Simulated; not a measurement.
Single-point calculation, with input and output: BSiH3F2

System: BSiH3F2.
Method: RKS wB97M-V/def2-TZVPP.

The geometry comes from this level: PBE0-D4/def2-TZVP.

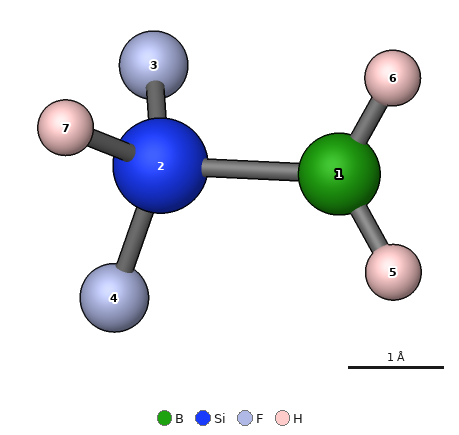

**Figure 1.** The structure as given in the input (ball-and-stick view, seen at a tilt; atoms are numbered from 1 in the order of the input). Bond lengths as drawn: B–H 1.19 Å, B–Si 2.01 Å, F–Si 1.59 Å and H–Si 1.48 Å.

The input
```yaml
crystal:
  periodic: [false, false, false]
  atoms:
    - {symbol: B, position_ang: [-0.834625, 0.175755, -0.269034]}
    - {symbol: Si, position_ang: [0.815117, -0.935258, 0.040433]}
    - {symbol: F, position_ang: [0.949926, -1.273854, 1.593225]}
    - {symbol: F, position_ang: [0.754718, -2.335401, -0.717891]}
    - {symbol: H, position_ang: [-1.628413, -0.079417, -1.122828]}
    - {symbol: H, position_ang: [-1.014914, 1.154143, 0.392518]}
    - {symbol: H, position_ang: [2.067837, -0.263991, -0.389528]}
basis:
  gaussian: {orbitals: def2-TZVPP}
hamiltonian: {xc: {name: wB97M-V}}
```

Command:
```bash
dft run in.yaml --threads 2 --pin off --events-out ev --progress --plain --max-ram 4352MiB
```

Output
```
Functional definition: wB97M-V
  name "wB97M-V"
  cite "Mardirossian & Head-Gordon, J. Chem. Phys. 144, 214110 (2016) doi:10.1063/1.4952647"
  cite "Becke, J. Chem. Phys. 107, 8554 (1997) doi:10.1063/1.475007"
  cite "Vydrov & Van Voorhis, J. Chem. Phys. 133, 244103 (2010) doi:10.1063/1.3521275"
  # Of w^i u^j: cxij and so on, Table III.
  parameter omega = 0.3/bohr
  parameter cx = 0.15
  parameter cx01 = 1.007
  parameter cx10 = 0.259
  parameter css00 = 0.443
  parameter css04 = -1.437
  parameter css10 = -4.535
  parameter css20 = -3.390
  parameter css43 = 4.278
  parameter cos00 = 1.000
  parameter cos10 = 1.358
  parameter cos20 = 2.924
  parameter cos21 = -8.812
  parameter cos60 = -1.390
  parameter cos61 = 9.142
  parameter b = 6.0
  parameter c = 0.01
  gx(w, u) = 1 - cx + cx01*u + cx10*w
  gss(w, u) = css00 + css04*u^4 + css10*w + css20*w^2 + css43*w^4*u^3
  gos(w, u) = cos00 + cos10*w + (cos20 + cos21*u)*w^2 + (cos60 + cos61*u)*w^6
  exchange = spin_sum(e_x_unif_sr(omega)*gx(b97_w, b97_u_x)) + cx*exact_x_sr(omega) + exact_x_lr(omega)
  correlation = spin_sum(e_c_pw_mod_same_spin*gss(b97_w, b97_u_same))
      + integral(e_c_pw_mod_opposite_spin*gos(b97_w_opposite, b97_u_opposite)) + vv10(b, c)
949 factors; their error is unknown
215 factors; integrals over basis functions are off by at most 1.1e-5 eV
mean field evaluation 1: about -14036.8847 eV, gradient 4.1e1 eV
mean field evaluation 2: about -14036.6694 eV, gradient 4.8e1 eV
mean field evaluation 4: about -14039.4679 eV, gradient 5.7e-1 eV
mean field evaluation 8: about -14039.4838 eV, gradient 2.9e-1 eV
mean field evaluation 16: about -14039.4840 eV, gradient 1.0e-4 eV
mean field -14039.48396849 eV, -515.9415195380 hartree, gradient 2.5e-5 eV, S^2 0.000000; 0 other end points of the search recorded, 0 dependent functions left out
reference -14039.48401719 eV, -515.9415213278 hartree; 20, 20 occupied and 157, 157 virtual orbitals, 949 factors
Total energy: -14039.48401719 eV, -515.9415213278 hartree
```

Results in brief

```csv
quantity,value
outcome,converged
total energy,−14039.4840 eV
SCF solution under orbital rotations,stable
hardware,"2 threads of AMD EPYC, 15 GiB of memory available, shared host"
wall time,2.6 s (CPU time 4.9 s)
peak memory,0.45 GiB
```
